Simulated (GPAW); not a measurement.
# Bands by layer and vacuum level of monolayer H-NiS2, part 3 of 4

How far below the vacuum do the levels of monolayer H-NiS2 lie, and where along the normal do they sit?

GPAW 26.7.0; DFT, PBEsol, PAW datasets of GPAW, plane waves, scalar-relativistic.

So far. Step 2 (The crystal that the slab is cut from): The starting moments died away, so the state found is non-magnetic.

## Step 4: Bands by layer

The main run: bands along the zone's path, the DOS and the planar potential.

Input file run.py:

```python
import json
import numpy as np
from ase import Atoms
from ase.parallel import paropen
from gpaw import GPAW, PW, FermiDirac, Mixer, MixerDif, setup_paths

setup_paths.insert(0, '.')
atoms = Atoms(['S', 'Ni', 'S'],
              cell=[[3.457334, -2e-06, 0.0], [-1.728668, 2.99415, 0.0], [0.0, 0.0, 17.143441]],
              scaled_positions=[[0.666666, 0.333332, 0.562628], [0.333334, 0.666668, 0.5], [0.666666, 0.333332, 0.437372]],
              pbc=(True, True, True),
              magmoms=[0.0, 1.0, 0.0])
params = dict(mode=PW(420),
              xc='PBEsol',
              kpts={'size': (12, 12, 1), 'gamma': True},
              occupations=FermiDirac(0.05),
              nbands=-8,
              maxiter=200,
              txt='gs.txt',
              mixer=MixerDif(0.05, 8, 80))
atoms.calc = calc = GPAW(**params)
atoms.get_potential_energy()
ef = calc.get_fermi_level()
nk, ns = len(calc.get_ibz_k_points()), calc.get_number_of_spins()
out = dict(free=atoms.get_potential_energy(force_consistent=True), ef=ef, nel=calc.get_number_of_electrons(), cell=atoms.cell[:], frac=atoms.get_scaled_positions(wrap=False),
           eig=[[calc.get_eigenvalues(k, s) for k in range(nk)] for s in range(ns)], forces=atoms.get_forces(apply_constraint=False), moments=atoms.get_magnetic_moments())
out['v'] = calc.get_electrostatic_potential().mean(axis=(0, 1))
out['site_potential'] = calc.get_atomic_electrostatic_potentials()
dos = calc.dos(shift_fermi_level=False)
e = ef + np.arange(-30, 12, 0.05)
out['e'], out['dos'] = e - ef, dos.raw_dos(e, width=0.15)
kpts = [[0.333333, 0.333333, 0.0], [0.316667, 0.316667, 0.0], [0.3, 0.3, 0.0], [0.283333, 0.283333, 0.0], ..., [0.35, 0.3, 0.0]]  # list cut here
bands = calc.fixed_density(kpts=kpts, symmetry='off', txt='bands.txt', convergence={'bands': -2})
out['band_e'] = [[bands.get_eigenvalues(k, s) for k in range(len(kpts))] for s in range(ns)]
bands.write('bands.gpw', mode='all')
with paropen('out.json', 'w') as f:
    json.dump(out, f, default=lambda a: a.tolist())
```

Started as:

```
gpaw-setup -f PBEsol S > setup.log
gpaw-setup -f PBEsol Ni > setup.log
OMP_NUM_THREADS=1 mpirun -n 4 gpaw python run.py > run.log
```

Numbers of over 12 decimals in the logs are rounded to 6 here.

Output:

```text
__  _  _
 | _ |_)|_||  |
 |__||  | ||/\| - 26.7.0

units:  Angstrom and eV
cores:  4
OpenMP: True

Versions:

Paths:

Git-hashes:

OMP_NUM_THREADS: 1

Environment variables:
  GPAW_CPUPY:          False
  GPAW_DEBUG:          False
  GPAW_MPI_BACKEND:    cgpaw
  GPAW_MPI_OPTIONS:    None
  GPAW_NO_C_EXTENSION: False
  GPAW_NO_GPU_MPI:     False
  GPAW_TRACE:          False
  GPAW_USE_GPUS:       False

Input parameters:
  mode=PW(ecut=420.0),
  kpts=MonkhorstPack(size=(12, 12, 1), gamma=True),
  maxiter=200,
  mixer=Pulay(name='pulay', nmaxold=8, beta=0.05, weight=80, sigma=0.015, g_ss=None),
  nbands=-8,
  occupations=Occupations(name='fermi-dirac', width=0.05, fixmagmom=False),
  xc=XC(name='PBEsol')

Diagonalizing LCAO Hamiltonian
Converting LCAO to pw mode

           S
        Ni

           S

Atoms  # Å, Bohr magnetons
|   | symbol |         x |        y |        z |    initial magnetic moments |
|---|--------|-----------|----------|----------|-----------------------------|
| 0 |      S |  1.728667 | 0.998045 | 9.645380 | ( 0.0000,  0.0000,  0.0000) |
| 1 |     Ni | -0.000001 | 1.996103 | 8.571720 | ( 0.0000,  0.0000,  1.0000) |
| 2 |      S |  1.728667 | 0.998045 | 7.498061 | ( 0.0000,  0.0000,  0.0000) |

Unit cell  # Å
| periodic |         x |         y |         z |   lengths |     angles |
|----------|-----------|-----------|-----------|-----------|------------|
|      yes |  3.457334 | -0.000002 |  0.000000 |  3.457334 |  90.000000 |
|      yes | -1.728668 |  2.994150 |  0.000000 |  3.457344 |  90.000000 |
|      yes |  0.000000 |  0.000000 | 17.143441 | 17.143441 | 119.999957 |

Number of symmetries: 2
Symmetry operations  # r_c * U_cc + t_c -> r_c
|   | kind |            matrix            |
|---|------|------------------------------|
| 0 |  E   |  1, 0, 0,  0, 1, 0,  0, 0, 1 |
| 1 |  σ   |  1, 0, 0,  0, 1, 0,  0, 0,-1 |

BZ-sampling:
  Number of BZ points: 144
  Number of IBZ points: 74

  Monkhorst-Pack size: [12, 12, 1]
  Monkhorst-Pack shift: [0.041667, 0.041667, 0.0]

K-points  # in reciprocal-cell coordinates
|     |                                coordinates |     weight |
|-----|--------------------------------------------|------------|
|   0 | ( -0.00000000,  -0.00000000,   0.00000000) | 0.00694444 |
|   1 | ( -0.00000000,   0.08333333,   0.00000000) | 0.01388889 |
|   2 | ( -0.00000000,   0.16666667,   0.00000000) | 0.01388889 |
|   3 | ( -0.00000000,   0.25000000,   0.00000000) | 0.01388889 |
|   4 | ( -0.00000000,   0.33333333,   0.00000000) | 0.01388889 |
|   5 | ( -0.00000000,   0.41666667,   0.00000000) | 0.01388889 |
|   6 | ( -0.00000000,   0.50000000,   0.00000000) | 0.00694444 |
|   7 | (  0.08333333,  -0.41666667,   0.00000000) | 0.01388889 |
|   8 | (  0.08333333,  -0.33333333,   0.00000000) | 0.01388889 |
|   9 | (  0.08333333,  -0.25000000,   0.00000000) | 0.01388889 |
| ... |                                            |            |
|  73 | (  0.50000000,   0.50000000,   0.00000000) | 0.00694444 |

Plane wave coefficients: 3487
Cutoff: 420.0 eV

Spin-components: 2 (collinear spins)
Bands:           22
Projectors:      16
Spin-degeneracy: 1
Datatype:        complex128

  Storage: CPU
  Wave functions: 180_200_064 bytes (45_050_016 per core)
  Projectors: 94_195_488 bytes (23_548_872 per core)

Parallelization:
  kpt:    4
  domain: 1
  band:   1

Density:
  Valence electrons: 28.0
  Components: 2
  Grid points: [18 18 84]
  Charge: 0.0  # |e|

Potential:
  Grid points: [18 18 84]

species:
  S:
    name:    Sulfur
    Z:       16.0
    valence: 6
    core:    10
    charge:  0.0  # [|e|]
    compensation charges:
      type: gauss
      rc: 0.24  # [Å]
      lmax: 2
    cutoffs:
      filter: 1.77  # [Å]
      core: 1.66  # [Å]
    projectors
    | kind |    occ | energy [eV] | rcut [Å] |
    |------|--------|-------------|----------|
    |   3s |  2.000 |     -17.192 |    0.974 |
    |   3p |  4.000 |      -6.978 |    0.979 |
    |    s |        |      10.020 |    0.974 |
    |    p |        |      20.234 |    0.979 |
    |    d |        |       0.000 |    0.900 |

    Using partial waves for S as LCAO basis

  Ni:
    name:    Nickel
    Z:       28.0
    valence: 16
    core:    12
    charge:  0.0  # [|e|]
    compensation charges:
      type: gauss
      rc: 0.36  # [Å]
      lmax: 2
    cutoffs:
      filter: 2.14  # [Å]
      core: 1.98  # [Å]
    projectors
    | kind |    occ | energy [eV] | rcut [Å] |
    |------|--------|-------------|----------|
    |   4s |  2.000 |      -5.661 |    1.164 |
    |   3p |  6.000 |     -71.261 |    1.207 |
    |   4p |  0.000 |      -1.193 |    1.207 |
    |   3d |  8.000 |      -8.901 |    1.138 |
    |    s |        |      21.550 |    1.164 |
    |    d |        |      18.310 |    1.138 |

    Using partial waves for Ni as LCAO basis

Reference energy: -63012.987490  # eV

eigensolver:
  PPCG
  Converge bands: occupied
  niter=2

density mixing:
  Pulay-Mixer
  Linear mixing parameters: 0.05
  Old densities: 8
  Fourier metric: weight=80, sigma=0.015

occupation numbers:
  Fermi-Dirac:
    width: 0.0500  # eV

poisson solver:
  ecut: 3360.0  # eV

xc functional:
  name: PBEsol with 2 nearest neighbor stencil

Initialization done in: 1.512 s

convergence criteria:
- Maximum [total energy] change in last 3 cyles: 0.0005 eV / valence electron
- Maximum integral of absolute [dens]ity change: 0.0001 electrons / valence electron
- Maximum integral of absolute [eigenst]ate change: 4e-08 eV^2 / valence electron
maximum number of iterations: 200

SCF iterations
|iter     |     time |      energy | eigst |  dens |  magmom |
|---------|----------|-------------|-------|-------|---------|
|iter:   1|       0s |  -17.996265 | +0.43 |       |  +1.0004|
|iter:   2|       4s |  -17.272686 | -0.79 | -0.96 |  +0.9574|
|iter:   3|       8s |  -16.855460 | -1.16 | -1.05 |  +0.8378|
|iter:   4|      13s |  -16.931049 | -1.57 | -1.22 |  +0.8030|
|iter:   5|      17s |  -16.954451 | -1.28 | -1.19 |  +0.3195|
|iter:   6|      21s |  -16.860212 | -2.49 | -1.45 |  +0.3447|
|iter:   7|      26s |  -16.831904 | -2.38 | -1.57 |  +0.1389|
|iter:   8|      30s |  -16.831128 | -3.71 | -2.00 |  +0.1313|
|iter:   9|      35s |  -16.835186c| -2.82 | -2.02 |  +0.0414|
|iter:  10|      39s |  -16.833079c| -3.78 | -2.28 |  +0.0345|
|iter:  11|      43s |  -16.833026c| -5.01 | -2.57 |  +0.0404|
|iter:  12|      48s |  -16.833887c| -4.13 | -2.50 |  +0.0104|
|iter:  13|      52s |  -16.833934c| -5.25 | -3.03 |  +0.0058|
|iter:  14|      56s |  -16.833996c| -5.25 | -3.10 |  +0.0036|
|iter:  15|      61s |  -16.833991c| -6.20 | -3.55 |  +0.0025|
|iter:  16|      66s |  -16.833996c| -6.38 | -3.65 |  -0.0004|
|iter:  17|      70s |  -16.834002c| -7.17 | -3.85 |  +0.0008|
|iter:  18|      72s |  -16.834002c| -7.86c| -4.08c|  +0.0008|

Converged in 18 steps
SCF loop duration: 76.674 s (4.260 s/step)
Energy contributions relative to reference atoms: (reference = -63012.987490)

Energy contributions:
  Kinetic:          16.473789
  Coulomb:         -13.203719
  Zero:              0.152966
  External:          0.000000
  Xc:              -20.251549
  Entropy:          -0.010979
  Spinorbit:         0.000000
  ----------------------------
  Free energy:     -16.839491
  Extrapolated:    -16.834002

dipole moment: (2.032831, -1.173670, 0.000007)  # |e|*Ang

Total magnetic moment: (0.000000, 0.000000, 0.000766)

Local magnetic moments
|        x |        y |        z |
|----------|----------|----------|
| 0.000000 | 0.000000 | 0.000174 |  # S    0
| 0.000000 | 0.000000 | 0.000300 |  # Ni   1
| 0.000000 | 0.000000 | 0.000174 |  # S    2

Fermi level: -0.776
Eigenvalues  # (at kpt = [-0.000, -0.000, 0.000])
| band index |      eig [eV] | occ [0-1] |      eig [eV] | occ [0-1] |
|------------|---------------|-----------|---------------|-----------|
|          0 |       -65.339 |     1.000 |       -65.338 |     1.000 |
|        ... |               |           |               |           |
|          4 |       -13.786 |     1.000 |       -13.785 |     1.000 |
|          5 |        -7.622 |     1.000 |        -7.623 |     1.000 |
|          6 |        -6.240 |     1.000 |        -6.239 |     1.000 |
|          7 |        -6.240 |     1.000 |        -6.239 |     1.000 |
|          8 |        -4.402 |     1.000 |        -4.401 |     1.000 |
|          9 |        -4.402 |     1.000 |        -4.401 |     1.000 |
|         10 |        -2.638 |     1.000 |        -2.638 |     1.000 |
|         11 |        -0.804 |     0.635 |        -0.805 |     0.640 |
|         12 |        -0.682 |     0.131 |        -0.681 |     0.130 |
|         13 |        -0.682 |     0.131 |        -0.681 |     0.130 |
|         14 |        -0.538 |     0.008 |        -0.537 |     0.008 |
|         15 |        -0.538 |     0.008 |        -0.537 |     0.008 |
|         16 |         1.512 |     0.000 |         1.511 |     0.000 |
|         17 |         2.667 |     0.000 |         2.666 |     0.000 |
|         18 |         3.243 |     0.000 |         3.241 |     0.000 |
|         19 |         3.798 |     0.000 |         3.798 |     0.000 |
|        ... |               |           |               |           |
|         21 |         5.502 |     0.000 |         5.502 |     0.000 |

No gap
No difference between direct/indirect transitions

Forces  # eV/Ang
|        x |       y |        z |
|----------|---------|----------|
| -0.00004 | 0.00002 |  0.00860 |  # S    0
|  0.00001 | 0.00001 |  0.00000 |  # Ni   1
| -0.00004 | 0.00002 | -0.00860 |  # S    2

Force computation time: 0.224  # s
```

The job ended after 2.7 min (4 MPI ranks of Arm Neoverse V2, shared host; 11 min of CPU time).

Numbers from this step:

| Property | Result |
| --- | --- |
| absolute magnetization | 0 μB |
| work function, upper face | 3.880 eV |
| work function, lower face | 3.880 eV |
| DOS at the Fermi level | 1.336 states/eV/cell |

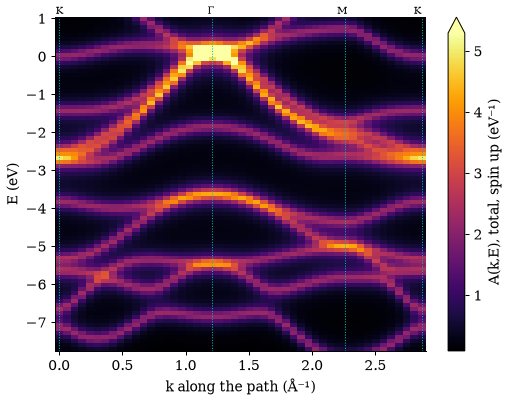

A(k,E), total, spin up over k along the path and E. Zero: Fermi level.

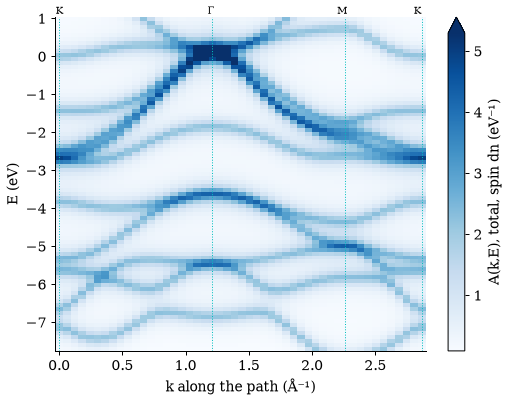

A(k,E), total, spin dn over k along the path and E. Zero: Fermi level.

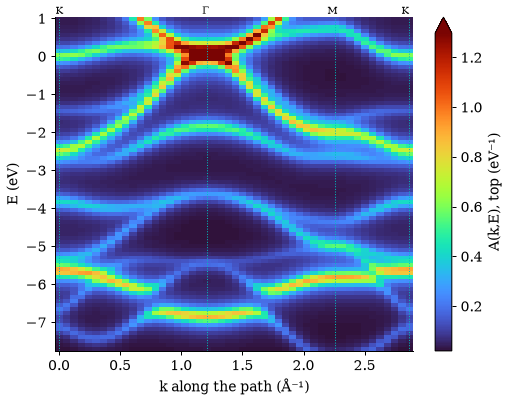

A(k,E), top over k along the path and E. Zero: Fermi level.

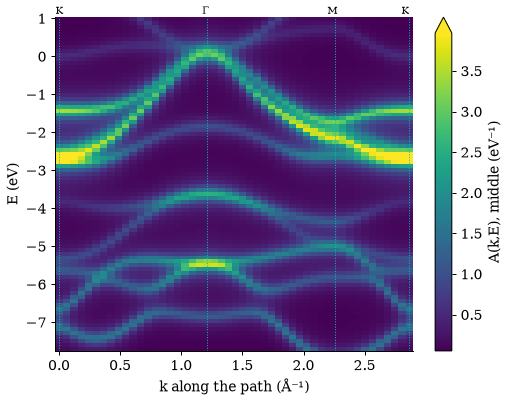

A(k,E), middle over k along the path and E. Zero: Fermi level.

Peaks of A(k,E) at the labelled points: for each region the eleven nearest the zero at most, each over 6 % of that point's highest, and the highest may be left out; weight and spread sum the levels within three half widths or 0.3 eV, so near peaks share levels. Peaks of the spectral function, the first 40 of 58 rows:

```tsv
point	weight on	E (eV)	A (1/eV)	weight near the peak	rms spread of levels (eV)
K	total	-7.12	4.705	2	0
K	total	-6.64	4.784	2	0
K	total	-5.64	5.181	4	0.167
K	total	-5.34	5.138	4	0.167
K	total	-3.82	4.558	2	0
K	total	-2.7	9.969	6	0.107
K	total	-1.42	4.53	2	0
K	total	0	4.358	2	0.001
K	top	-7.12	0.189	0.076	0
K	top	-6.64	0.206	0.078	0
K	top	-5.66	0.973	0.554	0.137
K	top	-3.82	0.417	0.186	0
K	top	-2.48	0.738	0.391	0.087
K	top	-1.42	0.158	0.062	0
K	top	0	0.626	0.291	0.001
K	middle	-7.12	1.617	0.691	0
K	middle	-6.64	1.63	0.689	0
K	middle	-5.64	1.192	0.843	0.166
K	middle	-5.34	1.033	0.843	0.166
K	middle	-3.82	0.506	0.17	0
K	middle	-2.7	5.686	3.101	0.093
K	middle	-1.42	3.455	1.577	0
K	middle	0	0.539	0.224	0.001
Γ	total	-6.84	4.371	2	0
Γ	total	-5.46	8.615	4	0
Γ	total	-3.62	8.612	4	0
Γ	total	-1.86	4.453	2	0
Γ	total	0.12	15.7	10	0.101
Γ	top	-6.84	0.901	0.423	0
Γ	top	-5.46	0.194	0.084	0
Γ	top	-3.62	0.275	0.124	0
Γ	top	-1.86	0.575	0.262	0
Γ	top	0.02	1.74	1.144	0.114
Γ	middle	-6.84	1.163	0.523	0
Γ	middle	-5.46	3.899	1.822	0
Γ	middle	-3.62	2.552	1.184	0
Γ	middle	-1.86	0.975	0.436	0
Γ	middle	0.1	3.091	1.751	0.084
M	total	-5.84	4.588	2	0
M	total	-4.98	8.782	4	0.017
```

From the Fermi level. Planar mean, electrostatic potential against z:

```tsv
z (Å)	planar mean, electrostatic potential (eV)
0	3.88
1	3.88
2	3.88
3	3.88
4	3.88
5	3.86
6	3.54
7	-4.25
8	-9.54
9	-9.04
10	-8.06
11	3.34
12	3.85
13	3.88
14	3.88
15	3.88
16	3.88
17	3.88
```

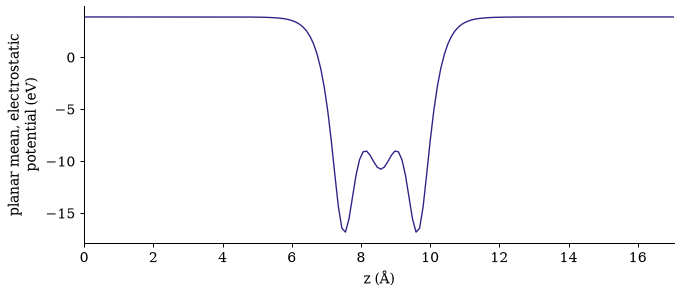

Planar mean, electrostatic potential, plotted against z.

The DOS has structure finer than the step of the table below, so its rows give means over 2 eV, whole bins alone (the curve runs from -18.6 to 5.5 eV). Peaks (eV: height): -5.9: 4.53, -5.2: 4.40, -4.0: 4.87, -2.6: 4.79, -2.0: 4.58, 0.3: 4.37, 4.8: 4.77.

The DOS by E, zero at the Fermi level; means over each step:

```tsv
E (eV)	DOS (states/eV/cell)
-16	0.842
-14	0.0282
-12	0.972
-10	0
-8	0.737
-6	2.51
-4	1.76
-2	3.46
0	1.80
2	0.789
4	1.82
```

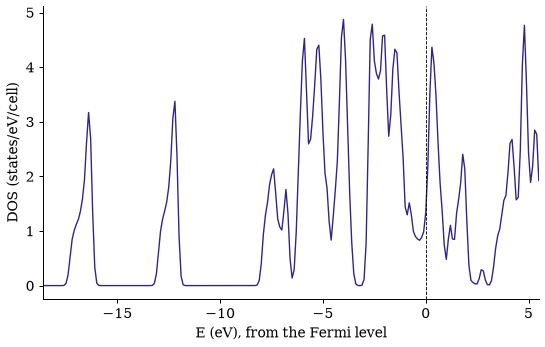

DOS, plotted against E.

Electrostatic potential energy averaged over the atom's compensation charge by atom:

```tsv
atom	electrostatic potential energy averaged over the atom's compensation charge (eV)
S1	-190
Ni2	-64
S3	-190
```

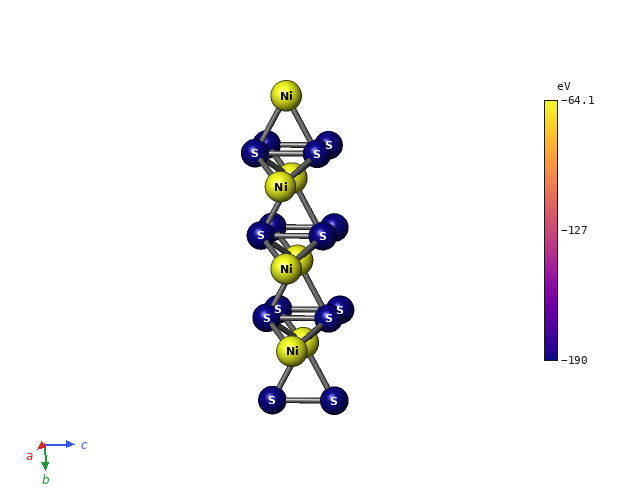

Atoms coloured by electrostatic potential energy averaged over the atom's compensation charge. 1×3×1 cells are drawn. Some periodic images of atoms are drawn too.

States with weight above 0.08 nearest the zero at K of the zone, within the window kept, -7.9 to 1.0 eV (levels that the program groups as degenerate share a row):

```tsv
E (eV)	weight, total	weight, top	weight, middle	spin
-2.71	1.00	0.00	0.79	down
-2.71	1.00	0.00	0.79	up
-2.70	1.00	0.03	0.44	down
-2.70	1.00	0.03	0.44	up
-2.48	1.00	0.16	0.32	down
-2.48	1.00	0.16	0.32	up
-1.42	1.00	0.03	0.79	down
-1.42	1.00	0.03	0.79	up
0.01	1.00	0.14	0.11	up
0.01	1.00	0.14	0.11	down
```

States with weight above 0.08 nearest the zero at Γ of the zone, within the window kept, -7.9 to 1.0 eV (levels that the program groups as degenerate share a row):

```tsv
E (eV)	weight, total	weight, top	weight, middle	spin
-3.63	2.00	0.06	0.59	up
-3.62	2.00	0.06	0.59	down
-1.86	1.00	0.13	0.22	down
-1.86	1.00	0.13	0.22	up
-0.03	1.00	0.28	0.16	down
-0.03	1.00	0.28	0.16	up
0.09	2.00	0.13	0.53	up
0.10	2.00	0.13	0.53	down
0.24	2.00	0.17	0.18	up
0.24	2.00	0.17	0.18	down
```

States with weight above 0.08 nearest the zero at M of the zone, within the window kept, -7.9 to 1.0 eV (levels that the program groups as degenerate share a row):

```tsv
E (eV)	weight, total	weight, top	weight, middle	spin
-2.62	1.00	0.07	0.35	down
-2.62	1.00	0.07	0.35	up
-2.18	1.00	0.03	0.72	down
-2.18	1.00	0.03	0.72	up
-1.99	1.00	0.17	0.21	up
-1.99	1.00	0.17	0.21	down
-1.73	1.00	0.03	0.60	up
-1.73	1.00	0.03	0.60	down
0.72	1.00	0.10	0.09	up
0.72	1.00	0.10	0.09	down
```

The largest force component on a free atom is 0.009 eV/Å, so the atoms are at rest for these settings too. The starting moments died away, so the state found is non-magnetic.

(Part 3 of 4 ends here.)

[Logs are printed without paths, hosts, clocks, repeated set-up lines and the standing remarks that a program may print on its own settings, such as how far it seeks lower states.]

[Hosts, paths, dates, database ids (printed as entryN), source tags and the programs' standing remarks are cut or masked in the printed files.]

[Maps of the electrostatic potential energy from the unnamed code leave out the sawtooth potential of an applied field or a dipole correction, so their vacuum need not be flat; work functions include it.]
